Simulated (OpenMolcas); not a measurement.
# Multiconfigurational calculation for Pr³⁺

Pr³⁺, among 6 point charges of −1 e at 2.29 Å, octahedron (Oh), whose field is part of the energies. Computed at this level: state-averaged CASSCF, active space 2 electrons in the shell 4f, basis ANO-RCC-VDZP, DKH2 scalar Hamiltonian, spin-orbit coupling by RASSI with atomic mean-field integrals (OpenMolcas).

### Summary

```tsv
quantity	value
outcome	converged
energy of the lowest spin-free term	−9232.64740 hartree
energy of the lowest spin-orbit level	−9232.65959 hartree
largest spread among components of a term	0.0 cm⁻¹
hardware	1 thread of Arm Neoverse V2, 24 GiB of memory available, shared host
wall time	7.3 s
```

### Notes

Without dynamic correlation the splittings between terms come out too large, often by 20 to 50 %. Caveats: point charges have no covalency.

### Input
```
&GATEWAY
Coord
1

Pr 0.0 0.0 0.0
Basis=ANO-RCC-VDZP
Group=XYZ
NoMove
AngMom=0.0 0.0 0.0
AMFI
XField
3 Angstrom 0
2.290000 0.000000 0.000000 -1.000000
0.000000 2.290000 0.000000 -1.000000
0.000000 0.000000 2.290000 -1.000000
&SEWARD
&RASSCF
FileOrb=start.orb
Symmetry=1
Spin=3
nActEl=2 0 0
Inactive=15 12
Ras2=0 7
CIRoot=21 21 1
SDav=21
CIMx=300
Iter=120 100
PrWF=0.3
OrbListing=Nothing
MaxOrb=0
>>> COPY $Project.JobIph JOB001
&RASSCF
FileOrb=start.orb
Symmetry=1
Spin=1
nActEl=2 0 0
Inactive=15 12
Ras2=0 7
CIRoot=28 28 1
SDav=28
CIMx=300
Iter=120 100
PrWF=0.3
OrbListing=Nothing
MaxOrb=0
CIOnly
>>> COPY $Project.JobIph JOB002
&RASSI
NrOfJobIphs=2 21 27
1 2 3 4 5 6 7 8 9 10 11 12 13 14 15 16 17 18 19 20 21
1 2 3 4 5 6 7 8 9 10 11 12 13 14 15 16 17 18 19 20 21 22 23 24 25 26 27
IphNames
JOB001
JOB002
EJob
SpinOrbit
DIPRint=1.0
SOCoupling=1000.0
Subsets=2
Property=9
'ANGMOM' 1 'ANGMOM' 2 'ANGMOM' 3 'MLTPL  1' 1 'MLTPL  1' 2 'MLTPL  1' 3
'AMFI' 1 'AMFI' 2 'AMFI' 3
SOProperty=3
'ANGMOM' 1 'ANGMOM' 2 'ANGMOM' 3
```

The file start.orb holds starting orbitals from an earlier step. A driver script formed the levels outside the program, from RASSI's spin-orbit matrix and the active-space energies, averaged over the components of each term or state.

Run as:
```bash
OMP_NUM_THREADS=1 MOLCAS_MEM=2252 MOLCAS_PROJECT=a pymolcas a.inp > a.log  # once for each step of the input, in one work folder
```

### Output (extracts)
```
--- SEWARD ---
Basis set label: PR.ANO-RCC...7S6P4D2F1G.

      Electronic valence basis set:
      ------------------
      Associated Effective Charge  59.000000 au
      Associated Actual Charge     59.000000 au
      Nuclear Model: Point charge

      Shell  nPrim  nBasis  Cartesian Spherical Contaminant
         s      25       7        X
         p      22       6        X
         d      15       4                 X
         f      11       2                 X
         g       4       1                 X
                  Relativistic Douglas-Kroll-Hess integrals:
                    - DKH order of Hamiltonian: 2
                    - DKH order of Properties : 0
                  Atomic mean-field integrals
--- RASSCF ---
Wave function specifications:
      -----------------------------

      Number of closed shell electrons          54
      Number of electrons in active shells       2
      Max number of holes in RAS1 space          0
      Max nr of electrons in RAS3 space          0
      Number of inactive orbitals               27
      Number of active orbitals                  7
      Number of secondary orbitals              34
      Spin quantum number                      1.0
      State symmetry                             1
Orbital specifications:
      -----------------------

      Symmetry species                           1   2
                                                ag  au
      Frozen orbitals                            0   0
      Inactive orbitals                         15  12
      Active orbitals                            0   7
      RAS1 orbitals                              0   0
      RAS2 orbitals                              0   7
      RAS3 orbitals                              0   0
      Secondary orbitals                        21  13
      Deleted orbitals                           0   0
      Number of basis functions                 36  32
      Number of CSFs                            21
      Number of root(s) required                21
      Iter CI   SX   CI       RASSCF       Energy    max ROT     max BLB   max BLB  Level Ln srch  Step   QN
          iter iter root      energy       change     param      element    value   shift minimum  type update
 Nr of preliminary CI iterations:   1
      Total energies have been shifted. Add                -9000.00 au
        1   1    7    0  -232.56242364    0.00E+00  -7.76E-02   12  25 2 -1.79E-01*  0.35   0.00    SX    NO
        2   1    7    0  -232.61434941   -5.19E-02* -2.85E-02   10  23 1  5.36E-02*  0.55   0.00    SX    NO
        3   1    7    0  -232.61856584   -4.22E-03* -3.98E-03   12  22 2  1.31E-02*  0.51   0.00    SX    NO
        4   1    6    0  -232.61890350   -3.38E-04*  2.10E-03   10  23 1  3.22E-03*  0.52   0.00    SX    NO
        5   1    6    0  -232.61894007   -3.66E-05* -6.54E-04   12  22 2  1.75E-03*  0.52   1.12    QN   YES
        6   1    5    0  -232.61894591   -5.85E-06* -1.59E-04   12  16 2  3.46E-04*  0.52   1.22    QN   YES
        7   1    4    0  -232.61894626   -3.46E-07*  6.16E-05   12  16 2  1.29E-04*  0.52   1.17    QN   YES
        8   1    4    0  -232.61894630   -3.68E-08*  2.97E-05   12  22 2 -4.76E-05   0.52   1.48    QN   YES
        9   1    3    0  -232.61894631   -7.29E-09  -3.90E-06   12  22 2 -9.80E-06   0.52   1.09    QN   YES
      Convergence after  9 iterations
       10   1    3    0  -232.61894631   -2.27E-10  -3.90E-06   11  24 2 -2.41E-06   0.52   1.09    QN   YES
      Natural orbitals and occupation numbers for root  1
      sym 2:   0.046256   0.345662   0.345662   0.046256   0.000000   0.608082   0.608082
      Natural orbitals and occupation numbers for root  2
      sym 2:   0.608074   0.345680   0.000000   0.046246   0.046246   0.608074   0.345680
      Natural orbitals and occupation numbers for root  3
      sym 2:   0.046400   0.345388   0.608212  -0.000000   0.608212   0.345388   0.046400
::    RASSCF root number  1 Total energy:  -9232.64739707
::    RASSCF root number  2 Total energy:  -9232.64739707
::    RASSCF root number  3 Total energy:  -9232.64739707
::    RASSCF root number  4 Total energy:  -9232.64658229
::    RASSCF root number  5 Total energy:  -9232.64658229
::    RASSCF root number  6 Total energy:  -9232.64658229
::    RASSCF root number  7 Total energy:  -9232.64542970
::    RASSCF root number  8 Total energy:  -9232.64542970
::    RASSCF root number  9 Total energy:  -9232.64521186
::    RASSCF root number 10 Total energy:  -9232.64521186
::    RASSCF root number 11 Total energy:  -9232.64521186
::    RASSCF root number 12 Total energy:  -9232.61947973
::    RASSCF root number 13 Total energy:  -9232.61947973
::    RASSCF root number 14 Total energy:  -9232.61947973
::    RASSCF root number 15 Total energy:  -9232.61868046
::    RASSCF root number 16 Total energy:  -9232.61868046
::    RASSCF root number 17 Total energy:  -9232.61868046
::    RASSCF root number 18 Total energy:  -9232.61784053
::    RASSCF root number 19 Total energy:  -9232.51903942
::    RASSCF root number 20 Total energy:  -9232.51903942
::    RASSCF root number 21 Total energy:  -9232.51903942
--- RASSCF ---
Wave function specifications:
      -----------------------------

      Number of closed shell electrons          54
      Number of electrons in active shells       2
      Max number of holes in RAS1 space          0
      Max nr of electrons in RAS3 space          0
      Number of inactive orbitals               27
      Number of active orbitals                  7
      Number of secondary orbitals              34
      Spin quantum number                      0.0
      State symmetry                             1
Orbital specifications:
      -----------------------

      Symmetry species                           1   2
                                                ag  au
      Frozen orbitals                            0   0
      Inactive orbitals                         15  12
      Active orbitals                            0   7
      RAS1 orbitals                              0   0
      RAS2 orbitals                              0   7
      RAS3 orbitals                              0   0
      Secondary orbitals                        21  13
      Deleted orbitals                           0   0
      Number of basis functions                 36  32
      Number of CSFs                            28
      Number of root(s) required                28
      Iter CI   SX   CI       RASSCF       Energy    max ROT     max BLB   max BLB  Level Ln srch  Step   QN
          iter iter root      energy       change     param      element    value   shift minimum  type update
 Nr of preliminary CI iterations:   1
        1   1    0    0 -9232.55490060    0.00E+00   0.00E+00   14  27 2 -5.09E-03*  0.00   0.00    SX    NO
      Natural orbitals and occupation numbers for root  1
      sym 2:   0.254273   1.158725   0.254273   0.254273   0.026152   0.026152   0.026152
      Natural orbitals and occupation numbers for root  2
      sym 2:   0.258195   0.668911   0.072894  -0.000000   0.668911   0.258195   0.072894
      Natural orbitals and occupation numbers for root  3
      sym 2:   0.000000   0.680335   0.680335   0.076376   0.076376   0.243289   0.243289
::    RASSCF root number  1 Total energy:  -9232.61624317
::    RASSCF root number  2 Total energy:  -9232.61585256
::    RASSCF root number  3 Total energy:  -9232.61585256
::    RASSCF root number  4 Total energy:  -9232.61585256
::    RASSCF root number  5 Total energy:  -9232.61560799
::    RASSCF root number  6 Total energy:  -9232.61560799
::    RASSCF root number  7 Total energy:  -9232.61395525
::    RASSCF root number  8 Total energy:  -9232.61395525
::    RASSCF root number  9 Total energy:  -9232.61395525
::    RASSCF root number 10 Total energy:  -9232.55120627
::    RASSCF root number 11 Total energy:  -9232.55120627
::    RASSCF root number 12 Total energy:  -9232.55120627
::    RASSCF root number 13 Total energy:  -9232.54871330
::    RASSCF root number 14 Total energy:  -9232.54871330
::    RASSCF root number 15 Total energy:  -9232.53149692
::    RASSCF root number 16 Total energy:  -9232.53110865
::    RASSCF root number 17 Total energy:  -9232.53110865
::    RASSCF root number 18 Total energy:  -9232.53110865
::    RASSCF root number 19 Total energy:  -9232.53065084
::    RASSCF root number 20 Total energy:  -9232.53065084
::    RASSCF root number 21 Total energy:  -9232.53065084
::    RASSCF root number 22 Total energy:  -9232.52893204
::    RASSCF root number 23 Total energy:  -9232.52826381
::    RASSCF root number 24 Total energy:  -9232.52826381
::    RASSCF root number 25 Total energy:  -9232.52826381
::    RASSCF root number 26 Total energy:  -9232.52803555
::    RASSCF root number 27 Total energy:  -9232.52803555
::    RASSCF root number 28 Total energy:  -9232.36271897
--- RASSI ---
SPIN-FREE ENERGIES:
  (Shifted by EMIN (a.u.) =      -9232.6473970738)

 SF State       Relative EMIN(au)   Rel lowest level(eV)    D:o, cm**(-1)      L_eff

     1             0.0000000000        0.0000000000              0.0000         5.0
     2             0.0000000000        0.0000000000              0.0000         5.0
     3             0.0000000000        0.0000000000              0.0000         5.0
     4             0.0008147864        0.0221714685            178.8250         5.0
     5             0.0008147864        0.0221714685            178.8250         5.0
     6             0.0008147864        0.0221714685            178.8250         5.0
     7             0.0019673758        0.0535350240            431.7891         5.0
     8             0.0019673758        0.0535350240            431.7891         5.0
     9             0.0021852104        0.0594626032            479.5982         5.0
    10             0.0021852104        0.0594626032            479.5982         5.0
    11             0.0021852104        0.0594626032            479.5982         5.0
    12             0.0279173436        0.7596696210           6127.1487         3.0
    13             0.0279173436        0.7596696210           6127.1487         3.0
    14             0.0279173436        0.7596696210           6127.1487         3.0
    15             0.0287166149        0.7814188992           6302.5685         3.0
    16             0.0287166149        0.7814188992           6302.5685         3.0
    17             0.0287166149        0.7814188992           6302.5685         3.0
    18             0.0295565395        0.8042744136           6486.9106         3.0
    22             0.0311539028        0.8477408832           6837.4913         4.0
    23             0.0315445120        0.8583698993           6923.2201         4.0
    24             0.0315445120        0.8583698993           6923.2201         4.0
    25             0.0315445120        0.8583698993           6923.2201         4.0
    26             0.0317890825        0.8650250030           6976.8972         4.0
    27             0.0317890825        0.8650250030           6976.8972         4.0
    28             0.0334418190        0.9099982530           7339.6309         4.0
    29             0.0334418190        0.9099982530           7339.6309         4.0
    30             0.0334418190        0.9099982530           7339.6309         4.0
    31             0.0961908060        2.6174851764          21111.4417         2.0
    32             0.0961908060        2.6174851764          21111.4417         2.0
    33             0.0961908060        2.6174851764          21111.4417         2.0
    34             0.0986837722        2.6853222404          21658.5845         2.0
    35             0.0986837722        2.6853222404          21658.5845         2.0
    36             0.1159001557        3.1538039022          25437.1439         6.0
    37             0.1162884277        3.1643693214          25522.3598         6.0
    38             0.1162884277        3.1643693214          25522.3598         6.0
    39             0.1162884277        3.1643693214          25522.3598         6.0
    40             0.1167462290        3.1768267314          25622.8356         6.0
    41             0.1167462290        3.1768267314          25622.8356         6.0
    42             0.1167462290        3.1768267314          25622.8356         6.0
    43             0.1184650360        3.2235978499          26000.0701         6.0
Eigenvalues of complex Hamiltonian:
   -----------------------------------
  (Shifted by EMIN (a.u.) =      -9232.6473970738)

 SO State       Relative EMIN(au)   Rel lowest level(eV)    D:o, cm**(-1)     J-value

     1            -0.0121975300        0.0000000000              0.0000         3.2
     2            -0.0115839008        0.0166977018            134.6760         1.6
     3            -0.0115839007        0.0166977047            134.6761         3.8
     4            -0.0115839007        0.0166977053            134.6761         3.8
     5            -0.0111619892        0.0281785013            227.2749         3.5
     6            -0.0111619893        0.0281784998            227.2749         2.8
     7            -0.0101273262        0.0563331170            454.3572         3.5
     8            -0.0101273262        0.0563331169            454.3572         3.0
     9            -0.0101273262        0.0563331169            454.3572         3.0
    10            -0.0013854498        0.2942116920           2372.9773         3.5
    11            -0.0013854497        0.2942116928           2372.9773         3.5
    12            -0.0013854496        0.2942116960           2372.9774         4.8
    13            -0.0010457401        0.3034556619           2447.5350         3.7
    14            -0.0010457401        0.3034556625           2447.5350         3.7
    15            -0.0010457400        0.3034556649           2447.5350         4.6
    16            -0.0001605455        0.3275430341           2641.8127         3.3
    17            -0.0001605455        0.3275430353           2641.8127         4.6
    18             0.0000282635        0.3326807897           2683.2515         4.2
    19             0.0000282635        0.3326807898           2683.2515         4.2
    20             0.0000282635        0.3326807893           2683.2515         3.5
    21             0.0093010348        0.5850057523           4718.3896         3.6
    22             0.0093010349        0.5850057550           4718.3896         5.8
    23             0.0094409448        0.5888128958           4749.0963         2.2
    24             0.0094409449        0.5888128990           4749.0963         5.7
    25             0.0094409449        0.5888128997           4749.0963         5.7
    26             0.0098899287        0.6010303703           4847.6369         4.8
    27             0.0107881528        0.6254722941           5044.7743         5.6
    28             0.0107881528        0.6254722935           5044.7743         4.4
    29             0.0107881528        0.6254722933           5044.7743         4.4
    30             0.0110348090        0.6321841497           5098.9090         4.9
    31             0.0110348090        0.6321841497           5098.9090         4.6
    32             0.0110348090        0.6321841496           5098.9090         4.9
    33             0.0112252516        0.6373663580           5140.7064         4.8
    34             0.0197254588        0.8686687781           7006.2862         1.0
    35             0.0197254587        0.8686687761           7006.2862         2.0
    36             0.0201150170        0.8792691988           7091.7844         1.0
    37             0.0201150170        0.8792691966           7091.7843         1.8
    38             0.0201150169        0.8792691965           7091.7843         1.8
    39             0.0259022496        1.0367478208           8361.9351         3.2
    40             0.0260438395        1.0406006781           8393.0105         2.1
    41             0.0260438396        1.0406006783           8393.0105         3.4
Weights of the five most important spin-orbit-free states for each spin-orbit state.

 SO State  Total energy (au)           Spin-free states, spin, and weights
 -------------------------------------------------------------------------------------------------------
    1        -0.012198       1 1.0  0.3227    2 1.0  0.3227    3 1.0  0.3227   22 0.0  0.0252    9 1.0  0.0021
    2        -0.011584       1 1.0  0.2182    2 1.0  0.2182    5 1.0  0.2038    4 1.0  0.2038    7 1.0  0.1265
    3        -0.011584       3 1.0  0.2182    1 1.0  0.2177    6 1.0  0.2038    4 1.0  0.2000    8 1.0  0.0860
    4        -0.011584       3 1.0  0.2182    2 1.0  0.2177    6 1.0  0.2037    5 1.0  0.2000    8 1.0  0.1042
    5        -0.011162       6 1.0  0.3906   11 1.0  0.1275    5 1.0  0.1211   10 1.0  0.1108    1 1.0  0.0783
    6        -0.011162       4 1.0  0.3153    5 1.0  0.2715    9 1.0  0.1586    3 1.0  0.0968   10 1.0  0.0487
    7        -0.010127       8 1.0  0.3783   10 1.0  0.2924   11 1.0  0.2922   28 0.0  0.0238    1 1.0  0.0044
    8        -0.010127       9 1.0  0.2924    7 1.0  0.2699   11 1.0  0.2660    8 1.0  0.1110   10 1.0  0.0263
    9        -0.010127       7 1.0  0.2988    9 1.0  0.2922   10 1.0  0.2661    8 1.0  0.0821   11 1.0  0.0264
   10        -0.001385       3 1.0  0.2669    2 1.0  0.2664    6 1.0  0.1940    5 1.0  0.1906    8 1.0  0.0510
   11        -0.001385       3 1.0  0.2669    1 1.0  0.2664    6 1.0  0.1940    4 1.0  0.1905    8 1.0  0.0421
   12        -0.001385       1 1.0  0.2669    2 1.0  0.2669    5 1.0  0.1940    4 1.0  0.1940    7 1.0  0.0619
```

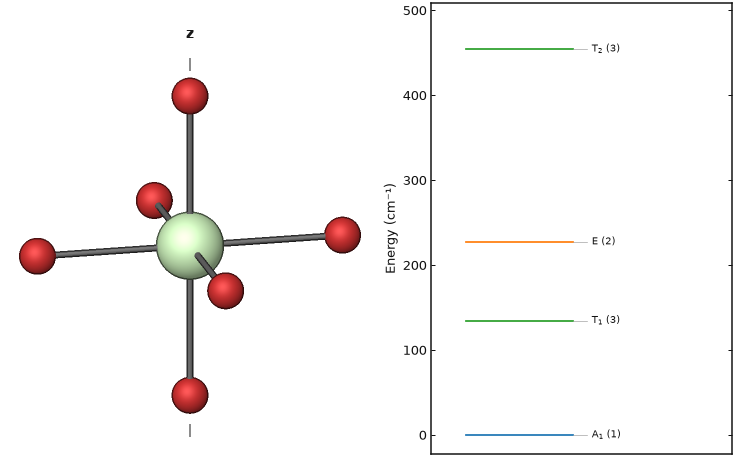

*Pr³⁺ (4f²) among 6 point charges of −1 e at 2.29 Å, arranged as: octahedron (Oh), with its levels. Labels give the representation in O, Td, D4 or D3 as the site allows (double group for half-integer spin) where it could be assigned and, in brackets, the degeneracy; spin-free states, where drawn, share the zero of the spin-orbit levels.*

The ground level is A₁, non-degenerate, 97 % from states of spin multiplicity 3 (of the 28 states of multiplicity 1, 27 enter the spin-orbit step), effective J = 4.00, with |mJ| = 0 the largest share (58 %). The next level lies at 135 cm⁻¹ (T₁). The lowest J multiplet spreads over 454 cm⁻¹.
